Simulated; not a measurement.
# SiO₂: band edges and thermopower

SiO₂ (space group Pbcn, No. 60), a = 4.083 Å, b = 5.042 Å and c = 4.497 Å. Bands from Quantum ESPRESSO (PBEsol, 10 × 8 × 10 k-points) were interpolated to a fine mesh. The curves assume rigid bands and one relaxation time τ for all carriers.

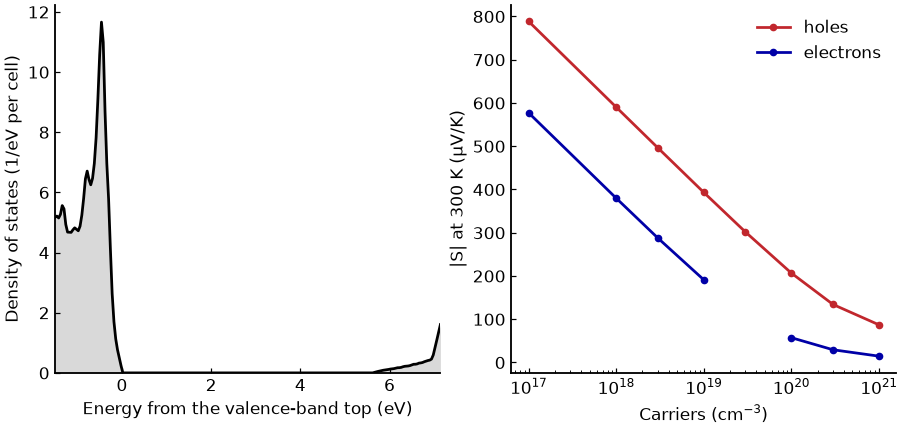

The computed gap is 5.65 eV; gaps from PBEsol are as a rule too small. Within 0.3 eV of the edges of the gap the cell has 0.55 states below and 0.020 above, both spins counted. Where an edge holds more states, the same number of carriers leaves the Fermi level further out of the band, so |S| is larger for holes: 207 against 57 µV/K for electrons at 10²⁰ cm⁻³. A crystal with so wide a gap can hardly be doped like this; the curves show what its bands alone would give. Points that the mesh of k-points doesn't resolve are missing. SiO₂ normally takes another structure (P3₁21).

Measured cost of this study's runs, whether or not they are used above (Quantum ESPRESSO's pw.x, PBEsol, SiO2, 12 atoms, cutoff 45 Ry), all on 8 MPI ranks of Arm Neoverse V1, shared host:

| run | k-mesh | dense mesh | runs | wall time |
| --- | --- | --- | --- | --- |
| SCF | 4×4×4 | – | 1 | 15 s |
| cell relaxation | 6×4×4 | – | 1 | 2.4 min |
| SCF | 6×4×4 | – | 1 | 22 s |
| states at fixed density | 10×8×10 | 10×8×10 | 1 | 85 s |
| bands at fixed density | – | – | 4 | 10 to 67 s each |

Each time is that of one step. Some steps read the files of earlier runs, which need not all be listed here.

[This study's Quantum ESPRESSO runs used version 7.5.]
